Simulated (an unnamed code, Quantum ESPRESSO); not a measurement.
# Mode couplings of MnPd (P4/mmm) in a second program

What λ does ph.x give for MnPd (P4/mmm), and how does it hang on the broadening? The first relaxation steps of the session are not shown, so no cell shown is the starting entry, unless a step says so.

Main program and level: the unnamed code and Quantum ESPRESSO 7.5; DFT PBEsol, scalar-relativistic, plane waves, PAW, in the first sound run; inputs show where later runs differ.

## Step 1: The cell after earlier relaxation steps

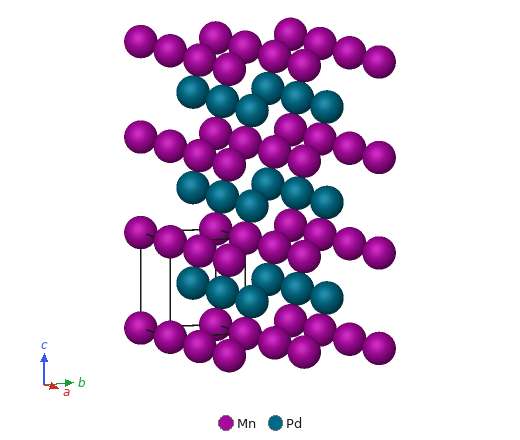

Start, viewed slightly off an axis; manganese purple, palladium blue. 3×2×3 cells are drawn. Some periodic images of atoms are drawn too.

## Step 2: Tight relaxation

Residual forces and stress shift phonon frequencies, so the cell is relaxed again, with tight thresholds and the mesh and smearing of this input. Earlier relaxation steps are not shown.

Contents of input.yaml:

```yaml
crystal:
  lattice:
    - [2.8853257089, 0.0, 0.0]
    - [0.0, 2.8853257089, 0.0]
    - [0.0, 0.0, 3.4482311646]
  atoms:
    - { symbol: Mn, position: [0.0, 0.0, 0.0], spin: 4.19 }
    - { symbol: Pd, position: [0.5, 0.5, 0.5], spin: 0.42 }
kpoints:
  mp_grid: { grid: [10, 10, 8] }
hamiltonian:
  xc: pbesol
scf:
  occupations: { method: gaussian, width: 0.15 }
output:
  forces: true
  stress: true
  eigenvalues: true
  populations: true
magnetization:
  spin_polarized: true
relax:
  adjacent_minimum: "off"
  f_tol: 0.001
  max_steps: 60
  cell: { stress_tol: 0.01 }
```

Run with:

```bash
$ dft run input.yaml --threads 4 --pin off --max-ram 8192MiB --backend cpu --events-out ev --progress --plain --runs-dir out
```

Numbers of over 12 decimals in the logs are rounded to 6 here.

Log:

```text
[the first part of the log is left out]
  E_ewald      = -4678.697625
  E_core_change = 0.472174  (= ΣΔE_core)
  E_smearing   = -0.010054  (= −TS)
  E_closure    = -0.000000  (closes the sum)
  Σ components = -10775.543139   (vs F -10775.543139, Δ=0.00e0)
--- Forces (eV/Å), atoms counted from 1 ---
  atom   1  Mn    -0.00000000     0.00000000     0.00000000
  atom   2  Pd     0.00000000     0.00000000     0.00000000
  max |Σ_I F_I| component: 6.17e-29 eV/Å
--- Stress (GPa, compression-positive) ---
        0.001644      -0.000000      -0.000000
       -0.000000       0.001644      -0.000000
       -0.000000      -0.000000      -0.002530
  P = ⅓ Tr σ = 0.0003 GPa (0.003 kbar)
--- Band table (eV; the first three rows and the last of 210) ---
  k-point 0 ↑: bands = ["-66.8311", "-62.7862", "-32.5935", "-32.5262", "-32.5262", "-31.6110", "-31.6052", "-31.6052", "9.7579", "12.3510", "12.5040", "14.6067", "14.6067", "15.4971", "15.6848", "16.6138", "17.2392", "17.5021", "17.5021", "22.5311", "27.8665", "27.8665", "29.8682"]
  k-point 1 ↑: bands = ["-66.8309", "-62.7862", "-32.5919", "-32.5244", "-32.5244", "-31.6170", "-31.6070", "-31.6070", "9.9892", "12.4506", "12.5940", "14.6594", "14.6594", "15.5559", "15.5590", "16.5665", "17.1687", "17.3055", "17.3055", "21.4440", "28.3234", "28.3234", "31.1208"]
  k-point 2 ↑: bands = ["-66.8305", "-62.7862", "-32.5880", "-32.5200", "-32.5200", "-31.6314", "-31.6111", "-31.6111", "10.6498", "12.6936", "12.8483", "14.8194", "14.8194", "15.2191", "15.7244", "16.4362", "16.8254", "16.8254", "16.9723", "19.3895", "29.5729", "29.5729", "33.2709"]
  k-point 104 ↓: bands = ["-66.4768", "-58.6466", "-32.2928", "-32.2928", "-32.2278", "-27.6543", "-27.6543", "-27.5747", "13.3238", "13.8383", "13.8383", "16.4772", "16.7843", "17.3434", "17.3434", "17.3584", "20.3217", "20.9476", "26.4024", "26.4024", "26.4762", "26.4762", "27.1781"]
--- Relaxed structure (3 steps of the walk, 3 accepted, 1 SCFs on fresh bases) ---
  F+E_penalty+E_count = -10775.54313903 eV   max|allowed force component| = 3.856e-29 eV/Å   (the final SCF, on the basis selected at the relaxed cell)
  cell:  # Å, volume = 28.7238 Å³
    - [2.889380, 0.0, 0.0]
    - [0, 2.889380, 0.0]
    - [0.0, 0.0, 3.440584]
  atoms:
    - { symbol: Mn, position: [0, 0, 0.0] }
    - { symbol: Pd, position: [0.5, 0.5, 0.500000] }
--- Löwdin populations: 2 sites ---
  site symbol       q [e]    m [muB]
     0     Mn     14.9517     4.0253
     1     Pd     17.3852     0.3649
  spilling = 0.020092 (of n_electrons = 33.000000)
```

Run time: 8.6 s. Hardware: 4 threads of Arm Neoverse V2, shared host; peak memory 0.42 GiB.

Step by step:

| step | energy less that of the first step (eV) | largest force component (eV/Å) | pressure (GPa) | volume (Å³) |
| --- | --- | --- | --- | --- |
| 1 | 0.0000 | 0.0000 | 0.06 | 28.71 |
| 2 | 0.0000 | 0.0000 | -0.01 | 28.72 |
| 3 | 0.0000 | 0.0000 | 0.00 | 28.72 |
| 4 | 0.0000 | 0.0000 | 0.00 | 28.72 |

The log counts 1 steps on a newly chosen plane-wave basis, not all of them marked here; energy and pressure can jump at such steps.

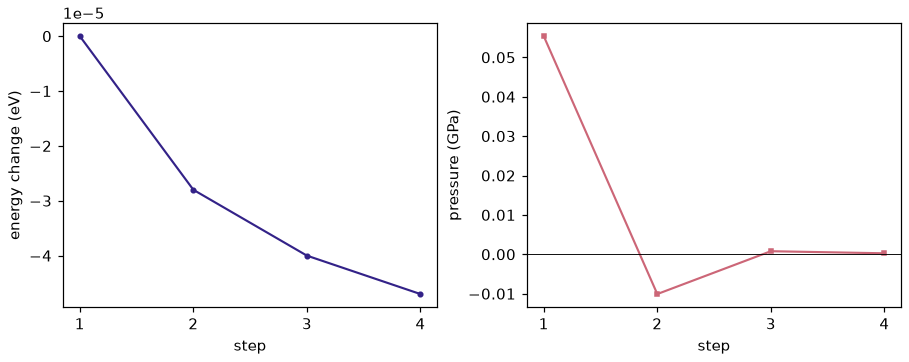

Energy and pressure along the relaxation.

| conventional cell, symmetrised | before | after | change |
| --- | --- | --- | --- |
| a (Å) | 2.885 | 2.889 | +0.1 % |
| b (Å) | 2.885 | 2.889 | +0.1 % |
| c (Å) | 3.448 | 3.441 | -0.2 % |
| volume (Å³/atom) | 14.35 | 14.36 | +0.1 % |

Final coordinates:

```xyz
2
Lattice="2.8894 0.0000 0.0000 0.0000 2.8894 0.0000 0.0000 0.0000 3.4406" Properties=species:S:1:pos:R:3 pbc="T T T"
Mn    0.0000    0.0000    0.0000
Pd    1.4447    1.4447    1.7203
```

Numbers from this step:

```yaml
magnetization: 4.330 μB
absolute_magnetization: 4.396 μB
site_moments: 3.814, 0.3810 μB
pressure: 2.53e-4 GPa
volume_per_atom: 14.36 Å³
metallic_on_mesh: yes
gap_on_the_k_mesh: 0 eV
```

The largest force is now zero by symmetry and the largest stress component 0.0025 GPa.

## Step 3: Ground state with pw.x

ph.x needs a tightly converged ground state on the same k mesh; the cell is that of the step before.

This step: DFT PBEsol, scalar-relativistic, plane waves, GBRV ultrasoft pseudopotentials (Quantum ESPRESSO 7.5).

Contents of pw.in:

```
&CONTROL
  calculation = 'scf'
  prefix      = 'x'
  outdir      = './tmp'
  pseudo_dir  = './pseudo'
  tprnfor     = .true.
  tstress     = .true.
/
&SYSTEM
  ibrav                     = 6
  celldm(1)                 = 5.46013607
  celldm(3)                 = 1.19076905
  nat                       = 2
  ntyp                      = 2
  ecutwfc                   = 52.0
  ecutrho                   = 416.0
  occupations               = 'smearing'
  smearing                  = 'fd'
  degauss                   = 0.00734986
  nbnd                      = 26
  nspin                     = 2
  starting_magnetization(1) = 0.28
  starting_magnetization(2) = 0.026
/
&ELECTRONS
  conv_thr    = 1.0d-11
  mixing_beta = 0.5
/
ATOMIC_SPECIES
 Mn     54.9380  Mn.upf
 Pd    106.4200  Pd.upf
ATOMIC_POSITIONS crystal
 Mn     0.000000000   0.000000000   0.000000000
 Pd     0.500000000   0.500000000   0.500000000
K_POINTS automatic
 8 8 6 0 0 0
```

Run with:

```bash
$ OMP_NUM_THREADS=1 mpirun -n 4 pw.x -nk 4 -in pw.in > pw.x.log
```

Log:

```text
Program PWSCF v.7.5

     This program is part of the open-source Quantum ESPRESSO suite
     for quantum simulation of materials; please cite
         "P. Giannozzi et al., J. Phys.:Condens. Matter 21 395502 (2009);
         "P. Giannozzi et al., J. Phys.:Condens. Matter 29 465901 (2017);
         "P. Giannozzi et al., J. Chem. Phys. 152 154105 (2020);
     in publications or presentations arising from this work. More details at

     G-vector sticks info
     --------------------
     sticks:   dense  smooth     PW     G-vecs:    dense   smooth      PW
     Sum         989     497    161                27759     9837    1737

     Using Slab Decomposition

     bravais-lattice index     =            6
     lattice parameter (alat)  =       5.4601  a.u.
     unit-cell volume          =     193.8376 (a.u.)^3
     number of atoms/cell      =            2
     number of atomic types    =            2
     number of electrons       =        31.00
     number of Kohn-Sham states=           26
     kinetic-energy cutoff     =      52.0000  Ry
     charge density cutoff     =     416.0000  Ry
     scf convergence threshold =      1.0E-11
     mixing beta               =       0.5000
     number of iterations used =            8  plain     mixing
     Exchange-correlation= SLA  PW   PSX  PSC
                           (   1   4  10   8   0   0   0)

     celldm(1)=   5.460136  celldm(2)=   0.000000  celldm(3)=   1.190769
     celldm(4)=   0.000000  celldm(5)=   0.000000  celldm(6)=   0.000000

     crystal axes: (cart. coord. in units of alat)
               a(1) = (   1.000000   0.000000   0.000000 )
               a(2) = (   0.000000   1.000000   0.000000 )
               a(3) = (   0.000000   0.000000   1.190769 )

     reciprocal axes: (cart. coord. in units 2 pi/alat)
               b(1) = (  1.000000  0.000000  0.000000 )
               b(2) = (  0.000000  1.000000  0.000000 )
               b(3) = (  0.000000  0.000000  0.839793 )

     PseudoPot. # 1 for Mn read from file:
     ./pseudo/Mn.upf
     Pseudo is Ultrasoft + core correction, Zval = 15.0
     Using radial grid of  859 points,  6 beta functions with:
                l(1) =   0
                l(2) =   0
                l(3) =   1
                l(4) =   1
                l(5) =   2
                l(6) =   2
     Q(r) pseudized with  8 coefficients,  rinner =    0.950   0.950   0.950
                                                       0.950   0.950

     PseudoPot. # 2 for Pd read from file:
     ./pseudo/Pd.upf
     Pseudo is Ultrasoft + core correction, Zval = 16.0
     Using radial grid of  887 points,  6 beta functions with:
                l(1) =   0
                l(2) =   0
                l(3) =   1
                l(4) =   1
                l(5) =   2
                l(6) =   2
     Q(r) pseudized with  8 coefficients,  rinner =    1.130   1.130   1.130
                                                       1.130   1.130

     atomic species   valence    mass     pseudopotential
     Mn               15.00    54.93800     Mn( 1.00)
     Pd               16.00   106.42000     Pd( 1.00)

     Starting magnetic structure
     atomic species   magnetization
     Mn              0.280
     Pd              0.026

     16 Sym. Ops., with inversion, found

   Cartesian axes

     site n.     atom                  positions (alat units)
         1        Mn     tau(   1) = (   0.0000000   0.0000000   0.0000000  )
         2        Pd     tau(   2) = (   0.5000000   0.5000000   0.5953845  )

     number of k points=    60  Fermi-Dirac smearing, width (Ry)=  0.0073
                       cart. coord. in units 2pi/alat
        k(    1) = (   0.0000000   0.0000000   0.0000000), wk =   0.0026042
        k(    2) = (   0.0000000   0.0000000   0.1399656), wk =   0.0052083
        k(    3) = (   0.0000000   0.0000000   0.2799311), wk =   0.0052083
        k(    4) = (   0.0000000   0.0000000  -0.4198967), wk =   0.0026042
        k(    5) = (   0.0000000   0.1250000   0.0000000), wk =   0.0104167
        k(    6) = (   0.0000000   0.1250000   0.1399656), wk =   0.0208333
        k(    7) = (   0.0000000   0.1250000   0.2799311), wk =   0.0208333
        k(    8) = (   0.0000000   0.1250000  -0.4198967), wk =   0.0104167
        k(    9) = (   0.0000000   0.2500000   0.0000000), wk =   0.0104167
        k(   10) = (   0.0000000   0.2500000   0.1399656), wk =   0.0208333
        k(   11) = (   0.0000000   0.2500000   0.2799311), wk =   0.0208333
        k(   12) = (   0.0000000   0.2500000  -0.4198967), wk =   0.0104167
        k(   13) = (   0.0000000   0.3750000   0.0000000), wk =   0.0104167
        k(   14) = (   0.0000000   0.3750000   0.1399656), wk =   0.0208333
        k(   15) = (   0.0000000   0.3750000   0.2799311), wk =   0.0208333
        k(   16) = (   0.0000000   0.3750000  -0.4198967), wk =   0.0104167
[...]
k(   53) = (   0.3750000  -0.5000000   0.0000000), wk =   0.0104167
        k(   54) = (   0.3750000  -0.5000000   0.1399656), wk =   0.0208333
        k(   55) = (   0.3750000  -0.5000000   0.2799311), wk =   0.0208333
        k(   56) = (   0.3750000  -0.5000000  -0.4198967), wk =   0.0104167
        k(   57) = (  -0.5000000  -0.5000000   0.0000000), wk =   0.0026042
        k(   58) = (  -0.5000000  -0.5000000   0.1399656), wk =   0.0052083
        k(   59) = (  -0.5000000  -0.5000000   0.2799311), wk =   0.0052083
        k(   60) = (  -0.5000000  -0.5000000  -0.4198967), wk =   0.0026042

     Dense  grid:    27759 G-vectors     FFT dimensions: (  36,  36,  45)

     Smooth grid:     9837 G-vectors     FFT dimensions: (  25,  25,  30)

     Check: negative core charge=   -0.000023
     Generating pointlists ...
     new r_m :   0.3813 (alat units)  2.0820 (a.u.) for type    1
     new r_m :   0.3813 (alat units)  2.0820 (a.u.) for type    2

     Initial potential from superposition of free atoms

     starting charge      29.9999, renormalised to      31.0000

     negative rho (up, down):  3.898E-02 3.709E-02
     Starting wfcs are   25 randomized atomic wfcs +    1 random wfcs

     Self-consistent Calculation

     iteration #  1     ecut=    52.00 Ry     beta= 0.50
     Davidson diagonalization with overlap
     ethr =  1.00E-02,  avg # of iterations =  4.7

     negative rho (up, down):  3.802E-02 3.690E-02

     total energy              =    -408.05202473 Ry
     estimated scf accuracy    <       3.82988688 Ry

     total magnetization       =     3.23 Bohr mag/cell
     absolute magnetization    =     3.26 Bohr mag/cell

     iteration #  2     ecut=    52.00 Ry     beta= 0.50
     Davidson diagonalization with overlap
     ethr =  1.00E-02,  avg # of iterations =  2.0

     negative rho (up, down):  3.897E-02 3.806E-02

     total energy              =    -408.69747297 Ry
     estimated scf accuracy    <       6.59697854 Ry

     total magnetization       =     2.54 Bohr mag/cell
     absolute magnetization    =     2.59 Bohr mag/cell

     iteration #  3     ecut=    52.00 Ry     beta= 0.50
     Davidson diagonalization with overlap
     ethr =  1.00E-02,  avg # of iterations =  1.8

     negative rho (up, down):  3.901E-02 3.813E-02

     total energy              =    -409.52924286 Ry
     estimated scf accuracy    <       1.14639208 Ry

     total magnetization       =     3.93 Bohr mag/cell
     absolute magnetization    =     3.97 Bohr mag/cell

     iteration #  4     ecut=    52.00 Ry     beta= 0.50
     Davidson diagonalization with overlap
     ethr =  3.70E-03,  avg # of iterations =  1.6

     negative rho (up, down):  3.907E-02 3.824E-02

     total energy              =    -409.72002537 Ry
     estimated scf accuracy    <       0.18780690 Ry

     total magnetization       =     4.18 Bohr mag/cell
     absolute magnetization    =     4.20 Bohr mag/cell

     iteration #  5     ecut=    52.00 Ry     beta= 0.50
     Davidson diagonalization with overlap
     ethr =  6.06E-04,  avg # of iterations =  1.2

     negative rho (up, down):  3.910E-02 3.850E-02

     total energy              =    -409.73348874 Ry
     estimated scf accuracy    <       0.01860371 Ry

     total magnetization       =     4.25 Bohr mag/cell
     absolute magnetization    =     4.29 Bohr mag/cell

     iteration #  6     ecut=    52.00 Ry     beta= 0.50
     Davidson diagonalization with overlap
     ethr =  6.00E-05,  avg # of iterations =  2.0

     negative rho (up, down):  3.912E-02 3.859E-02

     total energy              =    -409.73422024 Ry
     estimated scf accuracy    <       0.00415591 Ry

     total magnetization       =     4.33 Bohr mag/cell
     absolute magnetization    =     4.38 Bohr mag/cell

     iteration #  7     ecut=    52.00 Ry     beta= 0.50
     Davidson diagonalization with overlap
     ethr =  1.34E-05,  avg # of iterations =  2.2

     negative rho (up, down):  3.914E-02 3.863E-02

     total energy              =    -409.73459240 Ry
     estimated scf accuracy    <       0.00028848 Ry

     total magnetization       =     4.34 Bohr mag/cell
     absolute magnetization    =     4.40 Bohr mag/cell

     iteration #  8     ecut=    52.00 Ry     beta= 0.50
     Davidson diagonalization with overlap
     ethr =  9.31E-07,  avg # of iterations =  2.8

     negative rho (up, down):  3.914E-02 3.863E-02

     total energy              =    -409.73462739 Ry
     estimated scf accuracy    <       0.00000643 Ry

     total magnetization       =     4.35 Bohr mag/cell
     absolute magnetization    =     4.41 Bohr mag/cell

     iteration #  9     ecut=    52.00 Ry     beta= 0.50
     Davidson diagonalization with overlap
     ethr =  2.07E-08,  avg # of iterations =  1.9

     negative rho (up, down):  3.915E-02 3.863E-02

     total energy              =    -409.73462813 Ry
     estimated scf accuracy    <       0.00000093 Ry

     total magnetization       =     4.35 Bohr mag/cell
     absolute magnetization    =     4.41 Bohr mag/cell

     iteration # 10     ecut=    52.00 Ry     beta= 0.50
     Davidson diagonalization with overlap
     ethr =  3.01E-09,  avg # of iterations =  1.3

     negative rho (up, down):  3.915E-02 3.863E-02

     total energy              =    -409.73462823 Ry
     estimated scf accuracy    <       0.00000004 Ry

     total magnetization       =     4.35 Bohr mag/cell
     absolute magnetization    =     4.41 Bohr mag/cell

     iteration # 11     ecut=    52.00 Ry     beta= 0.50
     Davidson diagonalization with overlap
     ethr =  1.44E-10,  avg # of iterations =  1.9

     negative rho (up, down):  3.915E-02 3.863E-02

     total energy              =    -409.73462824 Ry
     estimated scf accuracy    <          1.6E-09 Ry

     total magnetization       =     4.35 Bohr mag/cell
     absolute magnetization    =     4.41 Bohr mag/cell

     iteration # 12     ecut=    52.00 Ry     beta= 0.50
     Davidson diagonalization with overlap
     ethr =  5.23E-12,  avg # of iterations =  2.0

     negative rho (up, down):  3.915E-02 3.863E-02

     total energy              =    -409.73462824 Ry
     estimated scf accuracy    <          5.6E-11 Ry

     total magnetization       =     4.35 Bohr mag/cell
     absolute magnetization    =     4.41 Bohr mag/cell

     iteration # 13     ecut=    52.00 Ry     beta= 0.50
     Davidson diagonalization with overlap
     ethr =  1.80E-13,  avg # of iterations =  2.3

     negative rho (up, down):  3.915E-02 3.863E-02

     Magnetic moment per site  (integrated on atomic sphere of radius R)
     atom   1 (R=0.381)  charge= 13.5075  magn=  3.8312
     atom   2 (R=0.381)  charge= 14.2978  magn=  0.3793

     End of self-consistent calculation

     Number of k-points >= 100: set verbosity='high' to print the bands.

     the Fermi energy is    17.4863 ev

!    total energy              =    -409.73462824 Ry
     estimated scf accuracy    <          2.9E-12 Ry
     smearing contrib. (-TS)   =      -0.00288260 Ry
     internal energy E=F+TS    =    -409.73174565 Ry

     The total energy is F=E-TS. E is the sum of the following terms:
     one-electron contribution =    -141.07144760 Ry
     hartree contribution      =      91.20947665 Ry
     xc contribution           =     -57.59611014 Ry
     ewald contribution        =    -302.27366456 Ry

     total magnetization       =     4.35 Bohr mag/cell
     absolute magnetization    =     4.41 Bohr mag/cell

     convergence has been achieved in  13 iterations

     negative rho (up, down):  3.915E-02 3.863E-02

     Forces acting on atoms (cartesian axes, Ry/au):

     atom    1 type  1   force =     0.00000000    0.00000000    0.00000000
     atom    2 type  2   force =     0.00000000    0.00000000    0.00000000

     Total force =     0.000000     Total SCF correction =     0.000000

     Computing stress (Cartesian axis) and pressure

     negative rho (up, down):  3.915E-02 3.863E-02
          total   stress  (Ry/bohr**3)                   (kbar)     P=        5.13
   0.00004224   0.00000000   0.00000000            6.21        0.00        0.00
   0.00000000   0.00004224   0.00000000            0.00        6.21        0.00
   0.00000000   0.00000000   0.00002004            0.00        0.00        2.95

     Writing all to output data dir ./tmp/x.save/ :
     XML data file, charge density, pseudopotentials, collected wavefunctions

   JOB DONE.
```

Numbers from this step:

```
pressure      : 0.5123 GPa
magnetization : 4.35 μB
```

With these potentials, mesh and smearing the cell is at 0.51 GPa.

(Continued in part 2 of 4.)

[Logs are printed without paths, hosts, clocks, repeated set-up lines and the standing remarks that a program may print on its own settings, such as how far it seeks lower states.]

[Hosts, paths, dates, database ids (printed as entryN), source tags and the programs' standing remarks are cut or masked in the printed files.]
